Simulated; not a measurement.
# Formation energy of B_La in La₂O₃

B on a La site (B_La) in La₂O₃ (P3̄m1), in a supercell of 90 atoms. The total energies were computed with PBEsol. Formation energies are given with chemical potentials of the pure elements. For La that is the La-rich limit. Other conditions shift all charge states alike, by an amount that depends on the compounds of B too. The solid line is the lowest formation energy, dotted lines continue each charge state, and the slope is the charge.

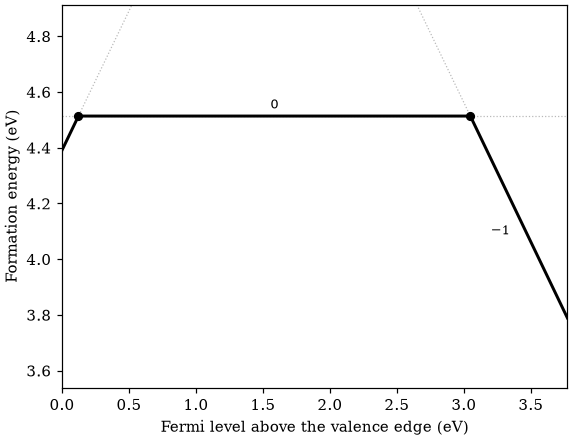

As the Fermi level rises through the gap, the lowest state goes +1 → 0 → −1. The transition levels are ε(+1/0) = 0.12 eV and ε(0/−1) = 3.05 eV, counted from the valence edge. ε(+1/0) lies so close to a band edge that a cell of 90 atoms can't tell it from a shallow level.

Charge states from +1 to −1 were run. The corrections for finite cell size reach 0.35 eV. The gap of 3.77 eV is that of PBEsol, which is as a rule too small; with a hybrid functional levels can move by an eV or more too. B is taken from the pure element. If one of its compounds is more stable under these conditions, the defect costs more, by the same amount in every charge state.

Measured cost of this study's runs, whether or not they are used above, all on 4 threads of Arm Neoverse V1, shared host:

| run | level | formula | atoms | charge | k-mesh | cutoff | runs | wall time |
| --- | --- | --- | --- | --- | --- | --- | --- | --- |
| relaxation of atoms | PBEsol, spin-polarised | La35BO54 | 90 | -1 | 1×1×1 | 420 eV | 1 | 30 min |
| relaxation of atoms | PBEsol | La35BO54 | 90 | 0 | 1×1×1 | 420 eV | 1 | 11 min |
| relaxation of atoms | PBEsol, spin-polarised | La35BO54 | 90 | +1 | 1×1×1 | 420 eV | 1 | 43 min |
| relaxation of atoms | PBEsol | La2O3 | 90 | 0 | 1×1×1 | 420 eV | 1 | 55 s |
| SCF and bands | PBEsol | La2O3 | 5 | 0 | 8×8×5 | 420 eV | 2 | 4.8 to 5 s each |
| SCF and fields at the nuclei, from a saved state | PBEsol, spin-polarised | La35BO54 | 90 | -1 | 2×2×2 | 420 eV | 1 | 13 min |
| SCF, from a saved state | PBEsol | La35BO54 | 90 | 0 | 2×2×2 | 420 eV | 3 | 6 to 7.2 min each |
| SCF and fields at the nuclei, from a saved state | PBEsol, spin-polarised | La35BO54 | 90 | +1 | 2×2×2 | 420 eV | 1 | 17 min |
| SCF | PBEsol | La2O3 | 90 | 0 | 2×2×2 | 420 eV | 1 | 2.2 min |
| place-levels (post-processing) | PBEsol | La35BO54 | 90 | 0 | – | – | 1 | 0.47 s |

Each time is that of one step. Some steps read the files of earlier runs, which need not all be listed here.
